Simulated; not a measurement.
# Formation energy of Be_Ba in BaO

Be on a Ba site (Be_Ba) in BaO (Fm3̄m), in a supercell of 54 atoms, by r²SCAN. Formation energies are given with chemical potentials of the pure elements. For Ba that is the Ba-rich limit. Other conditions shift all charge states alike, by an amount that depends on the compounds of Be too. Each straight piece belongs to one charge state, whose charge is the slope; dots mark the transition levels.

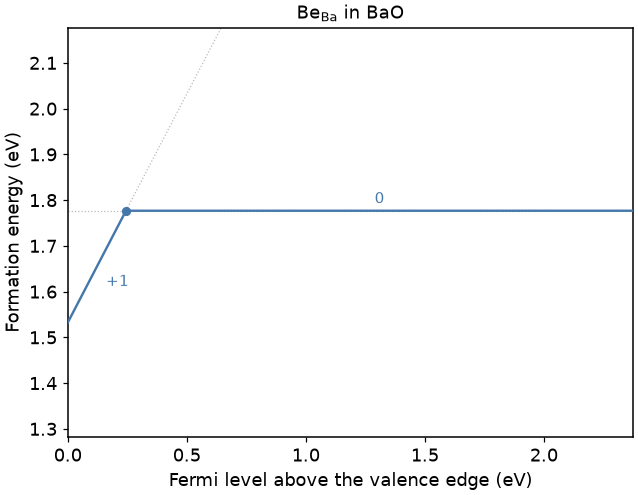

**Which charge state is the lowest with the Fermi level 1.9 eV above the valence edge, and what does the defect cost there?** 0, at 1.78 eV.

**Where is the level ε(+1/0)?** 0.24 eV above the valence edge, which is 2.13 eV below the conduction edge.

**Does it act as a donor or an acceptor when the Fermi level is in the middle of the gap?** Neither: it is neutral there.

Charge states from +1 to −1 were run. Charged states carry corrections for the periodic images and the potential's zero, of up to 0.39 eV. The gap is 2.38 eV in r²SCAN, as a rule still less than the measured one. Be is taken from the pure element. If one of its compounds is more stable under these conditions, the defect costs more, by the same amount in every charge state.

Values given without a source come from calculations.

Wall times in the study that this comes from, which may hold more runs than are used here, all on 4 threads of Arm Neoverse V2, shared host:

| run | level | formula | atoms | charge | k-mesh | cutoff | runs | wall time |
| --- | --- | --- | --- | --- | --- | --- | --- | --- |
| relaxation of atoms | r2SCAN, spin-polarised | Ba26BeO27 | 54 | -1 | 1×1×1 | 500 eV | 1 | 14 min |
| relaxation of atoms | r2SCAN | Ba26BeO27 | 54 | 0 | 1×1×1 | 500 eV | 1 | 5.1 min |
| relaxation of atoms | r2SCAN, spin-polarised | Ba26BeO27 | 54 | +1 | 1×1×1 | 500 eV | 1 | 18 min |
| SCF and bands | r2SCAN | BaO | 2 | 0 | 3×3×3 | 500 eV | 1 | 1.4 s |
| SCF and fields at the nuclei, from a saved state | r2SCAN, spin-polarised | Ba26BeO27 | 54 | -1 | 2×2×2 | 500 eV | 1 | 5.1 min |
| SCF, from a saved state | r2SCAN | Ba26BeO27 | 54 | 0 | 2×2×2 | 500 eV | 3 | 2.2 to 2.4 min each |
| SCF and fields at the nuclei, from a saved state | r2SCAN, spin-polarised | Ba26BeO27 | 54 | +1 | 2×2×2 | 500 eV | 1 | 6.2 min |
| SCF and bands | r2SCAN | BaO | 2 | 0 | 6×6×6 | 500 eV | 1 | 1.7 s |
| place-levels (post-processing) | r2SCAN | Ba26BeO27 | 54 | 0 | – | – | 1 | 0.28 s |

Each time is that of one step. Some steps read the files of earlier runs, which need not all be listed here.
